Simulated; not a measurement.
C2H11BSi: single-point calculation

C2H11BSi, computed with RKS PBE0-D4/def2-TZVPP.

The geometry is the reactant side of a reaction. The reaction was set up to form B1–Si6 and H2–H5 and to break B1–H2 and H5–Si6 (atoms counted from 1 in the order of the input); sticks are drawn by distance alone. The geometry comes from this level: PBE0-D4/def2-TZVP.

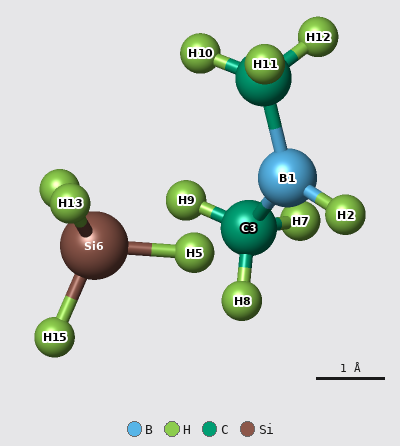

Figure 1. The input geometry (ball-and-stick view, seen at a tilt; atoms are numbered from 1 in the order of the input).

**Input file**
```yaml
crystal:
  periodic: [false, false, false]
  atoms:
    - {symbol: B, position_ang: [0.749428, -0.334310, -0.915890]}
    - {symbol: H, position_ang: [1.477888, 0.498666, -1.391267]}
    - {symbol: C, position_ang: [1.310998, -1.235380, 0.228030]}
    - {symbol: C, position_ang: [-0.638698, -0.567618, -1.590207]}
    - {symbol: H, position_ang: [0.133875, 1.619422, 0.467059]}
    - {symbol: Si, position_ang: [-0.900504, 1.610111, 1.536080]}
    - {symbol: H, position_ang: [1.956691, -1.977970, -0.266843]}
    - {symbol: H, position_ang: [1.969115, -0.704152, 0.920324]}
    - {symbol: H, position_ang: [0.558212, -1.792675, 0.790147]}
    - {symbol: H, position_ang: [-1.353339, -1.138694, -0.993209]}
    - {symbol: H, position_ang: [-1.110103, 0.350396, -1.950340]}
    - {symbol: H, position_ang: [-0.434185, -1.158155, -2.497225]}
    - {symbol: H, position_ang: [-1.976811, 2.567482, 1.177386]}
    - {symbol: H, position_ang: [-1.467737, 0.245531, 1.667074]}
    - {symbol: H, position_ang: [-0.274830, 2.017447, 2.819181]}
basis:
  gaussian: {orbitals: def2-TZVPP}
hamiltonian: {xc: pbe0, dispersion: d4}
output: {orbitals: {seedname: orbitals}}
```

Machine: 8 threads of Oxide Virtual Turin-like, 27 GiB of memory available, shared host.

Run as:
```bash
dft run in.yaml --threads 8 --pin off --events-out ev --progress --plain --max-ram 19148MiB
```

**What the program printed**
```
Functional definition: PBE0
  name "PBE0"
  cite "Adamo & Barone, J. Chem. Phys. 110, 6158 (1999) doi:10.1063/1.478522"
  cite "Perdew, Burke & Ernzerhof, Phys. Rev. Lett. 77, 3865 (1996) doi:10.1103/PhysRevLett.77.3865"
  parent pbe
  parameter a = 0.25
  parameter kappa = 0.804
  parameter beta = 0.06672455060314922
  exchange = (1 - a)*pbe_x(kappa = kappa, mu = beta*pi^2/3) + a*exact_x
  correlation = pbe_c(beta = beta)
1469 factors; their error is unknown
mean field evaluation 1: about -10791.6087 eV, gradient 6.4e1 eV
mean field evaluation 2: about -10789.6133 eV, gradient 6.6e1 eV
mean field evaluation 4: about -10800.8654 eV, gradient 1.6e0 eV
mean field evaluation 8: about -10800.8781 eV, gradient 6.6e-2 eV
mean field evaluation 16: about -10800.8802 eV, gradient 4.9e-5 eV
mean field -10800.88020474 eV, -396.9250264247 hartree, gradient 4.9e-5 eV, S^2 0.000000; 0 other end points of the search recorded, 0 dependent functions left out
reference -10800.88024423 eV, -396.9250278757 hartree; 21, 21 occupied and 268, 268 virtual orbitals, 1469 factors
Total energy: -10801.09275292 eV, -396.9328374262 hartree
```

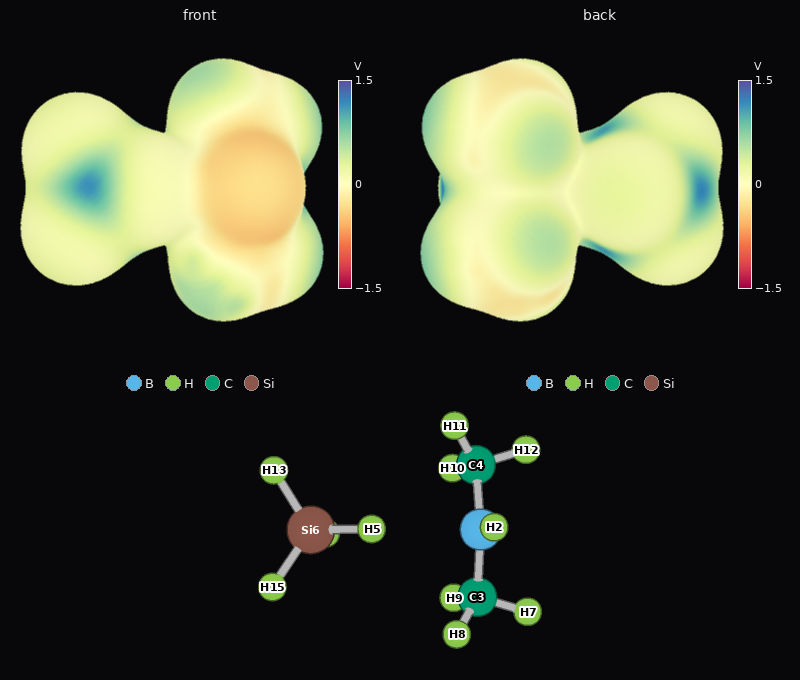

Figure 2. The electrostatic potential painted on the density surface at 0.002 e/bohr³, seen at a tilt and from behind; red is negative and blue positive. The bare structure is drawn below in the same view.

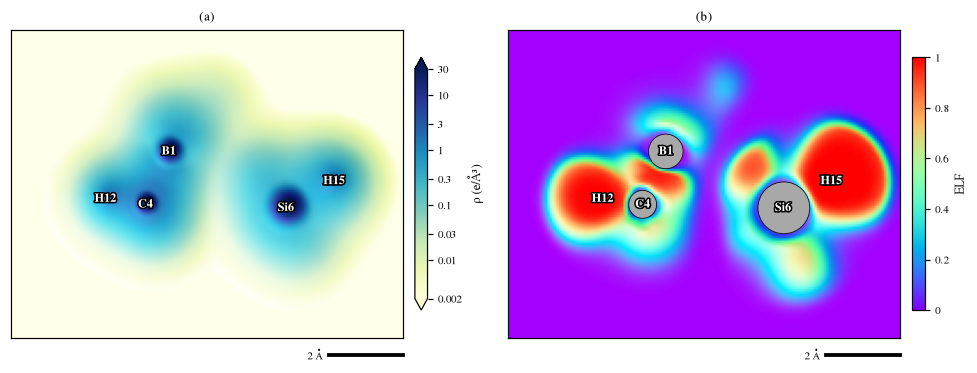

Figure 3. (a) total electron density; (b) electron localisation function on the plane of atoms B1, C4 and H12. Grey discs, where drawn, cover atomic cores. Si–H (1.48 Å): ρ is about 0.81 e/Å³ halfway; the ELF climbs to about 1 towards the hydrogen.

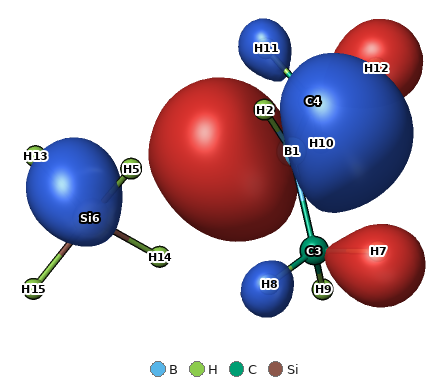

Figure 4. The LUMO at ±0.1 Å⁻³ᐟ² (red and blue are the two phases), seen at an oblique angle. It lies mainly on B1 (45 %), Si6 (10 %), C3 (10 %) and C4 (10 %). Its energy is −0.60 eV.

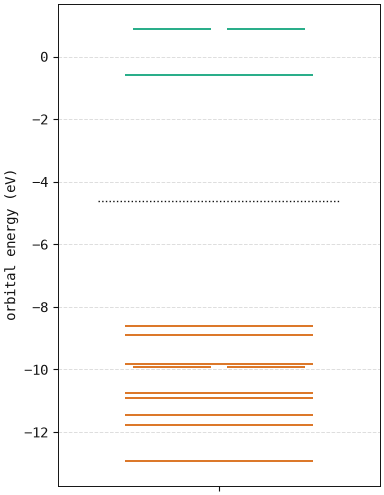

Figure 5. Orbital energies near the frontier; the dotted line parts filled from empty levels, and levels within 0.02 eV of each other stand side by side. Highest filled −8.60 eV, lowest empty −0.60 eV, 8.00 eV apart.

**Summary**

| quantity | value |
| --- | --- |
| outcome | converged |
| total energy | −10801.0928 eV |
| mean-field energy | −10800.8802 eV |
| dispersion energy | −0.2125 eV |
| SCF solution under orbital rotations | stable |
| HOMO | −8.60 eV |
| LUMO | −0.60 eV |
| wall time | 2.8 s (CPU time 14 s) |
| peak memory | 0.71 GiB |
